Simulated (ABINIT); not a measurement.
## CsHgF3 (Pm-3m): a self-consistent loop beyond G0W0, cycle by cycle

Wanted: G0W0 and self-consistent gaps of CsHgF3 (Pm-3m), with the cost of the cycles.

Program: ABINIT 10.8.3. Level of theory: LDA and many-body steps on it, plane waves. Results are calculated unless marked as measured.

### Step 1. Starting point

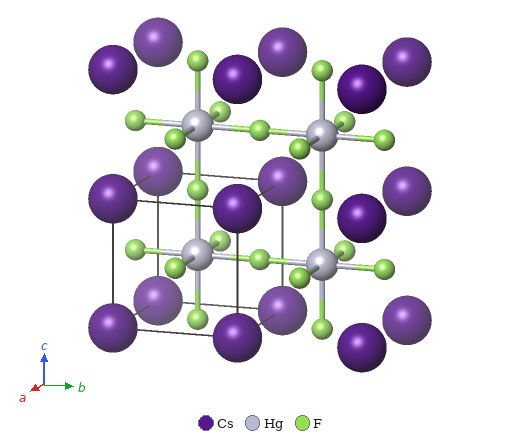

The cell as given, slightly off an axis (caesium purple, mercury light grey, fluorine green). 1×2×2 cells are drawn. Some periodic images of atoms are drawn too.

The cell and positions come from the Crystallography Open Database and are kept as given unless a step says otherwise. Spin-orbit coupling is left out unless a step names it.

### Step 2. Empty states on the mesh, 2×2×2 mesh, 96 bands

This step: ABINIT 10.8.3; DFT, LDA, plane waves, norm-conserving pseudopotentials.

The sums over transitions need many empty states on a uniform mesh; this step solves for them.

run.abi reads:

```
acell 3*1.0 Angstrom
rprim 
  4.570000000000 0.000000000000 0.000000000000
  0.000000000000 4.570000000000 0.000000000000
  0.000000000000 0.000000000000 4.570000000000
ntypat 3
znucl 55 80 9
natom 5
typat 1 2 3 3 3
xred 
  0.000000000000 0.000000000000 0.000000000000
  0.500000000000 0.500000000000 0.500000000000
  0.000000000000 0.500000000000 0.500000000000
  0.500000000000 0.000000000000 0.500000000000
  0.500000000000 0.500000000000 0.000000000000
pp_dirpath "pseudos"
pseudos "Cs.upf, Hg.upf, F.upf"
ecut 36
ngkpt 2 2 2
nshiftk 1
shiftk 0 0 0
kptopt 1
chksymbreak 0
iscf -2
irdden 1
istwfk *1
nband 96
nbdbuf 8
tolwfr 1e-09
nstep 60
prtvol 0
indata_prefix "in"
outdata_prefix "out"
tmpdata_prefix "tmp"
```

Run with:

```sh
$ OMP_NUM_THREADS=2 mpirun -n 4 abinit run.abi > log
```

Numbers of over 12 decimals in the logs are rounded to 6 here.

What it wrote:

```text
.Version 10.8.3 of ABINIT. v10.8.2 released Aug 2026.

 Symmetries : space group Pm -3 m (#221); Bravais cP (primitive cubic)
[... echo of the input left out ...]
== DATASET  1 ==================================================================
-   mpi_nproc: 4, omp_nthreads: 2 (-1 if OMP is not activated)

--- !DatasetInfo
iteration_state: {dtset: 1, }
dimensions: {natom: 5, nkpt: 4, mband: 96, nsppol: 1, nspinor: 1, nspden: 1, mpw: 6704, }
cutoff_energies: {ecut:  36.0, pawecutdg:  -1.0, }
[...]
1.41002    1.41002    1.44114    1.44114    1.44114    1.46576    1.46576    1.46576
   1.49834    1.49834    1.49834    1.52051    1.52052    1.52052    1.58653    1.58812
 prteigrs : prtvol=0 or 1, do not print more k-points.

== END DATASET(S) ==============================================================
================================================================================

 -outvars: echo values of variables after computation  --------
            nband          96
             nkpt           4
          spgroup         221
 [... the other variables as echoed above ...]

 Calculation completed.
```

Wall time 41 s (4 MPI ranks of Arm Neoverse N1, shared host); peak memory 0.34 GiB; 3.7 min of CPU time.

This step gave:

| Item | Value |
| --- | --- |
| gap | 0.4452 eV |
| k of the valence top | 0.5, 0.5, 0 |
| k of the conduction bottom | 0, 0, 0 |
| least direct gap | 2.582 eV |
| k points computed | 4 |
| lowest point of the top converged band, above the valence top | 37.40 eV |

On this mesh the gap is 0.445 eV.

The density comes from a self-consistent run that is not shown.

### Step 3. Screening, 2×2×2 mesh, 88 bands, screening to 106.1 eV

The RPA dielectric matrix is built and inverted for each q.

This step: RPA screening on LDA, plane waves, norm-conserving pseudopotentials.

Edit run.abi of step 2 so:

```diff
@@ -23,10 +23,11 @@
 chksymbreak 0
-iscf -2
-irdden 1
 istwfk *1
-nband 96
-nbdbuf 8
-tolwfr 1e-09
-nstep 60
-prtvol 0
+occopt 1
+irdwfk 1
+optdriver 3
+nband 88
+ecuteps 3.9
+inclvkb 2
+awtr 1
+symchi 1
 indata_prefix "in"
```

Run with:

```sh
$ OMP_NUM_THREADS=1 mpirun -n 8 abinit run.abi > log
```

What it wrote:

```text
.Version 10.8.3 of ABINIT. v10.8.2 released Aug 2026.

 Symmetries : space group Pm -3 m (#221); Bravais cP (primitive cubic)
[... echo of the input left out ...]
== DATASET  1 ==================================================================
-   mpi_nproc: 8, omp_nthreads: 1 (-1 if OMP is not activated)

--- !DatasetInfo
iteration_state: {dtset: 1, }
dimensions: {natom: 5, nkpt: 4, mband: 88, nsppol: 1, nspinor: 1, nspden: 1, mpw: 6704, }
cutoff_energies: {ecut:  36.0, pawecutdg:  -1.0, }
electrons: {nelect:   5.00000000E+01, charge:   0.00000000E+00, occopt:   1.00000000E+00, tsmear:   1.00000000E-02, }

 SCREENING: Calculation of the susceptibility and dielectric matrices

 Based on a program developped by R.W. Godby, V. Olevano, G. Onida, and L. Reining.
 Incorporated in ABINIT by V. Olevano, G.-M. Rignanese, and M. Torrent.
.Using double precision arithmetic ; gwpc =  8

[... cell and pseudopotentials left out ...]
--------------------------------------------------------------------------------

 ==== K-mesh for the wavefunctions ====
 Number of points in the irreducible wedge :     4
[... list of points left out ...]
 Together with 48 symmetry operations and time-reversal symmetry
 yields     8 points in the full Brillouin Zone.

 ==== Q-mesh for the screening function ====
 Number of points in the irreducible wedge :     4
[... list of points left out ...]
 Together with 48 symmetry operations and time-reversal symmetry
 yields     8 points in the full Brillouin Zone.

 setmesh: FFT mesh size selected  =    32x   32x   32
          total number of points  =        32768

 vcoul_init : cutoff-mode = AUXILIARY_FUNCTION
 q-points for optical limit:   1
     1)      0.000010    0.000020    0.000030

- screening: taking advantage of time-reversal symmetry
- Maximum band index for partially occupied states nbvw = 25
- Remaining bands to be divided among processors   nbcw = 63
- Number of bands treated by each node ~7

 Number of electrons calculated from density =   50.0000; Expected =   50.0000
 average of density, n =  0.077629
 r_s =    1.4542
 omega_plasma =   26.8762 [eV]

 calculating chi0 at frequencies [eV] :
  1    0.000000E+00    0.000000E+00
  2    0.000000E+00    2.687621E+01

--------------------------------------------------------------------------------
  q-point number  1        q = ( 0.000000, 0.000000, 0.000000) [r.l.u.]
--------------------------------------------------------------------------------
[... chi0 elements left out ...]
 For q-point:  0.000010 0.000020 0.000030
  dielectric constant =   3.3567
  dielectric constant without local fields =   3.6032

  Average fulfillment of the sum rule on Im[epsilon] for q-point    1 :     38.82  [%]
[... wings left out ...]
  q-point number  2        q = ( 0.500000, 0.000000, 0.000000) [r.l.u.]
--------------------------------------------------------------------------------
[... chi0 elements left out ...]
  Average fulfillment of the sum rule on Im[epsilon] for q-point    2 :     48.31  [%]

 [... 2 further q-points ...]
```

It took 21 s on 8 MPI ranks; peak memory 1.7 GiB.

This step gave:

```yaml
eps_infinity_with_local_fields_on_this_mesh_along_the_program_s_q_direction: 3.357
the_same_without_local_fields: 3.603
plasma_frequency: 26.88 eV
plane_waves_in_the_screening_matrix: 251
```

Local fields lower ε∞ by 7 %. On a Γ-centred mesh this coarse the value itself is usually too large, while a short band sum pulls it down.

### Step 4. G0W0

The self-energy is evaluated for the states that the input lists, and the levels follow from it, in one-shot runs by the linearised quasiparticle equation.

This step: G0W0 on LDA, plane waves, norm-conserving pseudopotentials.

Edit run.abi of step 3 so:

```diff
@@ -26,8 +26,17 @@
 irdwfk 1
-optdriver 3
+optdriver 4
 nband 88
+gwcalctyp 0
+ecutsigx 36
+symsigma 1
+nkptgw 2
+kptgw 
+  0.5000000000 0.5000000000 0.0000000000
+  0.0000000000 0.0000000000 0.0000000000
+bdgw 
+  23 27
+  23 28
 ecuteps 3.9
-inclvkb 2
-awtr 1
-symchi 1
+irdscr 1
+ppmodel 1
 indata_prefix "in"
```

What it wrote:

```text
.Version 10.8.3 of ABINIT. v10.8.2 released Aug 2026.

 Symmetries : space group Pm -3 m (#221); Bravais cP (primitive cubic)
[... echo of the input left out ...]
== DATASET  1 ==================================================================
-   mpi_nproc: 8, omp_nthreads: 1 (-1 if OMP is not activated)

--- !DatasetInfo
iteration_state: {dtset: 1, }
dimensions: {natom: 5, nkpt: 4, mband: 88, nsppol: 1, nspinor: 1, nspden: 1, mpw: 6704, }
cutoff_energies: {ecut:  36.0, pawecutdg:  -1.0, }
electrons: {nelect:   5.00000000E+01, charge:   0.00000000E+00, occopt:   1.00000000E+00, tsmear:   1.00000000E-02, }

 SIGMA: Calculation of the GW corrections

 Based on a program developped by R.W. Godby, V. Olevano, G. Onida, and L. Reining.
 Incorporated in ABINIT by V. Olevano, G.-M. Rignanese, and M. Torrent.
.Using double precision arithmetic ; gwpc =  8

[... cell and pseudopotentials left out ...]
--------------------------------------------------------------------------------

 ==== K-mesh for the wavefunctions ====
 Number of points in the irreducible wedge :     4
[... list of points left out ...]
 Together with 48 symmetry operations and time-reversal symmetry
 yields     8 points in the full Brillouin Zone.

 ==== Q-mesh for screening function ====
 Number of points in the irreducible wedge :     4
[... list of points left out ...]
 Together with 48 symmetry operations and time-reversal symmetry
 yields     8 points in the full Brillouin Zone.

 vcoul_init : cutoff-mode = AUXILIARY_FUNCTION
 q-points for optical limit:   1
     1)      0.000010    0.000020    0.000030
 setmesh: FFT mesh size selected  =    48x   48x   48
          total number of points  =       110592

 Number of electrons calculated from density =   50.0000; Expected =   50.0000
 average of density, n =  0.077629
 r_s =    1.4542
 omega_plasma =   26.8762 [eV]

 === KS Band Gaps ===
  >>>> For spin  1
   Minimum direct gap =   2.5823 [eV], located at k-point      :   0.0000  0.0000  0.0000
   Fundamental gap    =   0.4452 [eV], Top of valence bands at :   0.5000  0.5000  0.5000
                                       Bottom of conduction at :   0.0000  0.0000  0.0000
 SIGMA fundamental parameters:
 PLASMON POLE MODEL  1
 number of plane-waves for SigmaX                 6667
 number of plane-waves for SigmaC and W            251
 number of plane-waves for wavefunctions          6667
 number of bands                                    88
 number of independent spin polarizations            1
 number of spinorial components                      1
 number of k-points in IBZ                           4
 number of q-points in IBZ                           4
 number of symmetry operations                      48
 number of k-points in BZ                            8
 number of q-points in BZ                            8
 number of frequencies for dSigma/dE                 9
 frequency step for dSigma/dE [eV]                0.25
 number of omega for Sigma on real axis              0
 max omega for Sigma on real axis  [eV]           0.00
 zcut for avoiding poles [eV]                     0.10

 EPSILON^-1 parameters (SCR file):
 dimension of the eps^-1 matrix on file            251
 dimension of the eps^-1 matrix used               251
 number of plane-waves for wavefunctions          6667
 number of bands                                    88
 number of q-points in IBZ                           4
 number of frequencies                               2
 number of real frequencies                          1
 number of imag frequencies                          1

 matrix elements of self-energy operator (all in [eV])

 Perturbative Calculation

--- !SelfEnergy_ee
iteration_state: {dtset: 1, }
kpoint     : [   0.500,    0.500,    0.000, ]
spin       : 1
KS_gap     :    4.095
QP_gap     :    6.296
Delta_QP_KS:    2.200
data: !SigmaeeData |
     Band     E0 <VxcDFT>   SigX SigC(E0)      Z dSigC/dE  Sig(E)    E-E0       E
       23   0.449 -22.195 -29.534   6.158   0.768  -0.302 -23.102  -0.906  -0.457
       24   0.449 -22.195 -29.534   6.158   0.768  -0.302 -23.102  -0.906  -0.457
       25   2.484 -24.708 -29.992   4.883   0.791  -0.264 -25.025  -0.317   2.167
       26   6.579 -18.573 -13.877  -2.363   0.808  -0.238 -16.689   1.883   8.463
       27  10.255 -10.770  -5.905  -2.910   0.855  -0.170  -9.099   1.671  11.926

--- !SelfEnergy_ee
iteration_state: {dtset: 1, }
kpoint     : [   0.000,    0.000,    0.000, ]
spin       : 1
KS_gap     :    2.582
QP_gap     :    5.123
Delta_QP_KS:    2.540
data: !SigmaeeData |
     Band     E0 <VxcDFT>   SigX SigC(E0)      Z dSigC/dE  Sig(E)    E-E0       E
       23   0.347 -21.417 -28.704   6.066   0.762  -0.313 -22.347  -0.930  -0.583
       24   0.347 -21.417 -28.704   6.066   0.762  -0.313 -22.347  -0.930  -0.583
       25   0.347 -21.417 -28.704   6.066   0.762  -0.313 -22.347  -0.930  -0.583
       26   2.929 -13.755  -9.034  -2.807   0.842  -0.188 -12.144   1.610   4.540
       27   8.932  -8.337  -3.578  -3.094   0.868  -0.152  -6.892   1.445  10.378
       28   8.932  -8.337  -3.578  -3.094   0.868  -0.152  -6.892   1.445  10.378

== END DATASET(S) ==============================================================
================================================================================

 -outvars: echo values of variables after computation  --------
           etotal      0.0000000000E+00
            nband          88
             nkpt           4
          spgroup         221
 [... the other variables as echoed above ...]

 Calculation completed.
```

Run time: 9.8 s. Hardware: 8 MPI ranks; peak memory 1.5 GiB.

This step gave:

| Item | Value |
| --- | --- |
| G0W0 gap on the points computed | 2.373 eV |
| starting gap on the mesh | 0.4452 eV |
| k of the valence top | 0.5, 0.5, 0 |
| k of the conduction bottom | 0, 0, 0 |
| Z at the valence top | 0.791 |
| Z at the conduction bottom | 0.842 |
| least direct G0W0 gap on the computed points | 5.123 eV |

The gap on the mesh goes from 0.45 eV to 2.37 eV, a correction of +1.93 eV.

### Step 5. evGW0, cycle 1

This step: evGW0 on LDA, plane waves, norm-conserving pseudopotentials.

Edit run.abi of step 4 so:

```diff
@@ -28,12 +28,16 @@
 nband 88
-gwcalctyp 0
+gwcalctyp 10
 ecutsigx 36
 symsigma 1
-nkptgw 2
+nkptgw 4
 kptgw 
+  0.0000000000 0.0000000000 0.0000000000
+  0.5000000000 0.0000000000 0.0000000000
   0.5000000000 0.5000000000 0.0000000000
-  0.0000000000 0.0000000000 0.0000000000
+  0.5000000000 0.5000000000 0.5000000000
 bdgw 
-  23 27
-  23 28
+  9 35
+  9 35
+  9 35
+  9 35
 ecuteps 3.9
```

What it wrote:

```text
.Version 10.8.3 of ABINIT. v10.8.2 released Aug 2026.

 Symmetries : space group Pm -3 m (#221); Bravais cP (primitive cubic)
[... echo of the input left out ...]
== DATASET  1 ==================================================================
-   mpi_nproc: 8, omp_nthreads: 1 (-1 if OMP is not activated)

--- !DatasetInfo
iteration_state: {dtset: 1, }
dimensions: {natom: 5, nkpt: 4, mband: 88, nsppol: 1, nspinor: 1, nspden: 1, mpw: 6704, }
cutoff_energies: {ecut:  36.0, pawecutdg:  -1.0, }
electrons: {nelect:   5.00000000E+01, charge:   0.00000000E+00, occopt:   1.00000000E+00, tsmear:   1.00000000E-02, }

 SIGMA: Calculation of the GW corrections

 Based on a program developped by R.W. Godby, V. Olevano, G. Onida, and L. Reining.
 Incorporated in ABINIT by V. Olevano, G.-M. Rignanese, and M. Torrent.
.Using double precision arithmetic ; gwpc =  8

[... cell and pseudopotentials left out ...]
--------------------------------------------------------------------------------

 ==== K-mesh for the wavefunctions ====
 Number of points in the irreducible wedge :     4
[... list of points left out ...]
 Together with 48 symmetry operations and time-reversal symmetry
 yields     8 points in the full Brillouin Zone.

 ==== Q-mesh for screening function ====
 Number of points in the irreducible wedge :     4
[... list of points left out ...]
 Together with 48 symmetry operations and time-reversal symmetry
 yields     8 points in the full Brillouin Zone.

 vcoul_init : cutoff-mode = AUXILIARY_FUNCTION
 q-points for optical limit:   1
     1)      0.000010    0.000020    0.000030
 setmesh: FFT mesh size selected  =    48x   48x   48
          total number of points  =       110592

 Number of electrons calculated from density =   50.0000; Expected =   50.0000
[...]
--- !SelfEnergy_ee
iteration_state: {dtset: 1, }
kpoint     : [   0.500,    0.500,    0.000, ]
spin       : 1
KS_gap     :    4.095
QP_gap     :    6.296
Delta_QP_KS:    2.200
data: !SigmaeeData |
     Band     E_DFT   <VxcDFT>   E(N-1)  <Hhartree>   SigX  SigC[E(N-1)]    Z     dSigC/dE  Sig[E(N)]  DeltaE  E(N)_pert E(N)_diago
[...]
--- !SelfEnergy_ee
iteration_state: {dtset: 1, }
kpoint     : [   0.500,    0.500,    0.500, ]
spin       : 1
KS_gap     :    5.379
QP_gap     :    7.842
Delta_QP_KS:    2.463
data: !SigmaeeData |
     Band     E_DFT   <VxcDFT>   E(N-1)  <Hhartree>   SigX  SigC[E(N-1)]    Z     dSigC/dE  Sig[E(N)]  DeltaE  E(N)_pert E(N)_diago
[...]
34    14.085   -10.669    14.085    24.754    -5.028    -3.521     0.833    -0.200    -8.903     1.766    15.851    16.205
       35    14.085   -10.669    14.085    24.754    -5.028    -3.521     0.833    -0.200    -8.903     1.766    15.851    16.205

 New Fermi energy :        1.272696E-01 Ha ,    3.463182E+00 eV

 === QP Band Gaps ===
  >>>> For spin  1
   Minimum direct gap =   5.7168 [eV], located at k-point      :   0.0000  0.0000  0.0000
   Fundamental gap    =   2.7594 [eV], Top of valence bands at :   0.5000  0.5000  0.0000
                                       Bottom of conduction at :   0.0000  0.0000  0.0000

 writing QP data on file : out_QPS

 Convergence of QP corrections
 >>>>> For spin  1 <<<<<
.  kptgw no:  1; Maximum DeltaE = (   1.610  -0.000) for band index: 26
.  kptgw no:  2; Maximum DeltaE = (   1.748  -0.000) for band index: 26
.  kptgw no:  3; Maximum DeltaE = (   1.883   0.000) for band index: 26
.  kptgw no:  4; Maximum DeltaE = (  -0.962   0.000) for band index: 18

== END DATASET(S) ==============================================================
================================================================================

 -outvars: echo values of variables after computation  --------
           etotal      0.0000000000E+00
            nband          88
             nkpt           4
          spgroup         221
 [... the other variables as echoed above ...]

 Calculation completed.
```

Run time: 52 s. Hardware: 8 MPI ranks; peak memory 3.1 GiB; 6.9 min of CPU time.

This step gave:

```
quasiparticle gap on the mesh                         : 2.76 eV
gap of the density functional on the mesh             : 0.4452 eV
k of the valence top                                  : 0.5, 0.5, 0
k of the conduction bottom                            : 0, 0, 0
Z at the valence top                                  : 0.791
Z at the conduction bottom                            : 0.842
least direct quasiparticle gap on the computed points : 5.717 eV
```

Against G0W0 in ABINIT (2×2×2 mesh, 88 bands, screening to 106.1 eV, Godby-Needs plasmon pole), the gap moves by +0.387 eV. This first cycle still uses the starting levels; it takes the full correction, at all points of the mesh, and its linearised value is 2.373 eV.

### Step 6. evGW0, cycle 2

The corrected levels of the last cycle go back in.

Edit run.abi of step 5 so:

```diff
@@ -45,2 +45,3 @@
 ppmodel 1
+irdqps 1
 indata_prefix "in"
```

What it wrote:

```text
.Version 10.8.3 of ABINIT. v10.8.2 released Aug 2026.

 Symmetries : space group Pm -3 m (#221); Bravais cP (primitive cubic)
[... echo of the input left out ...]
== DATASET  1 ==================================================================
-   mpi_nproc: 8, omp_nthreads: 1 (-1 if OMP is not activated)

--- !DatasetInfo
iteration_state: {dtset: 1, }
dimensions: {natom: 5, nkpt: 4, mband: 88, nsppol: 1, nspinor: 1, nspden: 1, mpw: 6704, }
cutoff_energies: {ecut:  36.0, pawecutdg:  -1.0, }
[...]
.  kptgw no:  2; Maximum DeltaE = (  -0.168   0.000) for band index: 26
.  kptgw no:  3; Maximum DeltaE = (   0.024   0.001) for band index: 18
.  kptgw no:  4; Maximum DeltaE = (   0.016   0.000) for band index: 21

== END DATASET(S) ==============================================================
================================================================================

 -outvars: echo values of variables after computation  --------
           etotal      0.0000000000E+00
            nband          88
             nkpt           4
          spgroup         221
 [... the other variables as echoed above ...]

 Calculation completed.
```

The job ended after 50 s (8 MPI ranks; peak memory 3.1 GiB; 6.6 min of CPU time).

This step gave:

- quasiparticle gap on the mesh: 2.625 eV
- gap of the density functional on the mesh: 0.4452 eV
- k of the valence top: 0.5, 0.5, 0
- k of the conduction bottom: 0, 0, 0
- least direct quasiparticle gap on the computed points: 5.548 eV

Against the cycle before, the gap moves by −0.135 eV.

(Part 1 of 3 ends here.)

[Paths, hosts, dates, memory and timing lines, banners, echoed tables and standing remarks are left out of the program output.]

[Logs are printed without paths, hosts, clocks, repeated set-up lines and the standing remarks that a program may print on its own settings, such as how far it seeks lower states.]

[Runs of the session that timed out or met a known fault of the program may be left out.]

[Hosts, paths, dates, database ids (printed as entryN), source tags and the programs' standing remarks are cut or masked in the printed files.]

[G0W0 gaps are taken among the corrected bands and points alone; a level outside them can change the order at an edge.]

[Where the unnamed code stands beside ABINIT at settings called matched, ABINIT's density can come from a denser mesh and the files from another edition; pairs whose starting gaps differed by over 0.03 eV were left out, so agreement reads better than it is.]
